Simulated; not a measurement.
# Electron bands of KTaO₃

KTaO₃ (space group Pm3̄m, No. 221), with a = 3.988 Å. These bands were calculated with the PBEsol functional (a plane-wave cutoff of 540 eV and 6 × 6 × 6 k-points). Dots are the computed points. Zero is the top of the valence band.

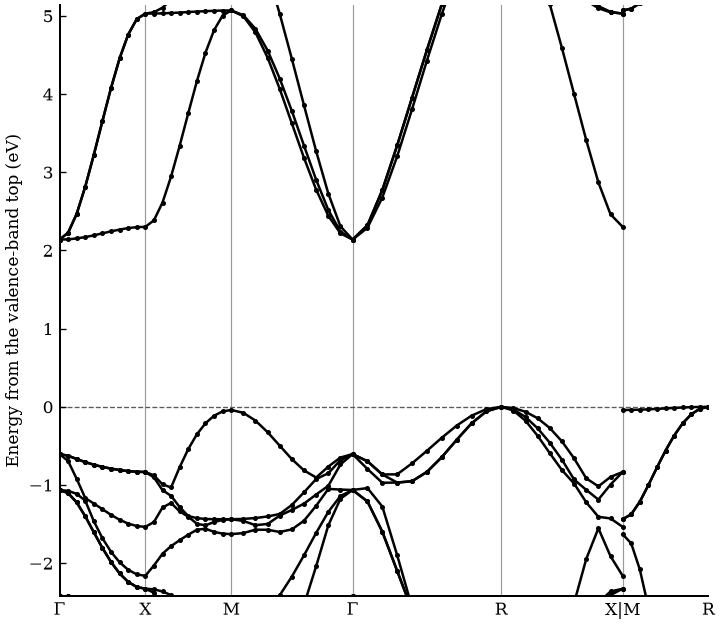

Along this path the valence-band top lies at R and the conduction-band bottom at Γ. The gap between them is 2.14 eV and indirect; the smallest vertical gap is 2.74 eV, at Γ. Gaps from PBEsol tend to fall short of measured ones, often by a third or more. No spin–orbit coupling is included, which for Ta changes the bands noticeably.

| point | highest filled (eV) | lowest empty (eV) | difference (eV) |
| --- | --- | --- | --- |
| Γ | −0.60 | 2.14 | 2.74 |
| X | −0.83 | 2.30 | 3.13 |
| M | −0.04 | 5.07 | 5.11 |
| R | 0.00 | 6.50 | 6.50 |

Some of these levels lie outside the frame of the plot.

Cost of the run (SCF, optical response and bands, PBEsol, LAPW, KTaO3, 5 atoms, k-mesh 6×6×6, cutoff 540.3 eV, dense mesh 10×10×10): 74 s of wall time on 4 threads of Arm Neoverse V1, shared host.
